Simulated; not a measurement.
# How far exchange reaches in Y₂NiMnO₆

Y₂NiMnO₆ in the monoclinic space group P2₁/c, with a = 5.280 Å, b = 5.600 Å, c = 9.206 Å and β = 124.6°. The couplings belong to the ferromagnetic state, computed with PBEsol+U (a plane-wave cutoff of 420 eV and 6 × 4 × 4 k-points), with U = 4 eV on Mn d and 6 eV on Ni d; the moments are 2.86 μB on Mn and 1.64 μB on Ni, counted near the atoms alone. They come from small turns of the moments, whose directions were held while everything else could respond. J is defined by E = −Σ J(ij) e(i)·e(j), with unit vectors along the moments and each pair counted twice, so positive values favour parallel moments.

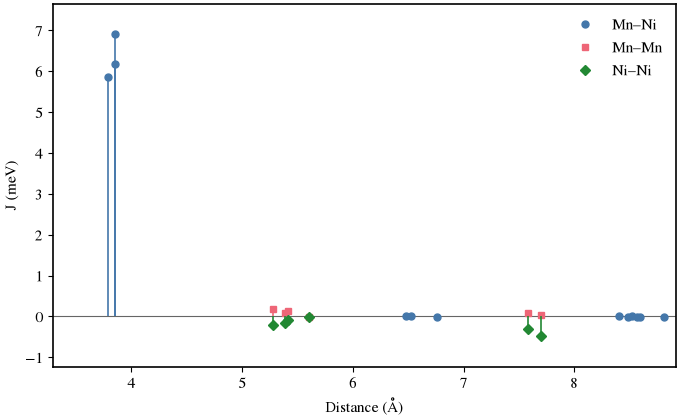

The strongest couplings join Mn–Ni pairs 3.85 Å apart; they aren't all alike and run from 6.18 to 6.90 meV. That isn't the nearest pair: at 3.79 Å the coupling is 5.86 meV. No pair farther apart than 3.85 Å has more than a tenth of the largest coupling (pairs were taken out to 8.8 Å). As a check, the couplings were set against total energies of other collinear orders: the costliest of the four lies 59.9 meV a magnetic atom above this state in self-consistent runs, and 63.4 meV by the couplings. The measured Curie temperature is about 81 K (arXiv:1609.04511). The cell is a computed one from the Materials Project, not a measured one.

The larger couplings, nearest first:

| pair | distance (Å) | J (meV) |
| --- | --- | --- |
| Mn–Ni | 3.79 | 5.86 |
| Mn–Ni | 3.85 | 6.18 to 6.90 |
| Ni–Ni | 7.58 | −0.31 |
| Ni–Ni | 7.70 | −0.47 |

What the underlying runs cost (PBEsol+U, spin-polarised, Y2MnNiO6, cutoff 420 eV), all on 1 × NVIDIA GB200 (shared by up to 2 runs) with 32 threads of Arm Neoverse V2, shared host:

| run | atoms | k-mesh | runs | wall time |
| --- | --- | --- | --- | --- |
| SCF | 20 | 6×4×4 | 1 | 5 s |
| SCF | 40 | 6×4×2 | 2 | 6 to 11 s each |
| SCF | 40 | 6×2×4 | 1 | 6.7 s |
| SCF, exchange couplings and bands, from a saved state | 20 | 6×4×4 | 1 | 67 s |

Each time is that of one step. Some steps read the files of earlier runs, which need not all be listed here.
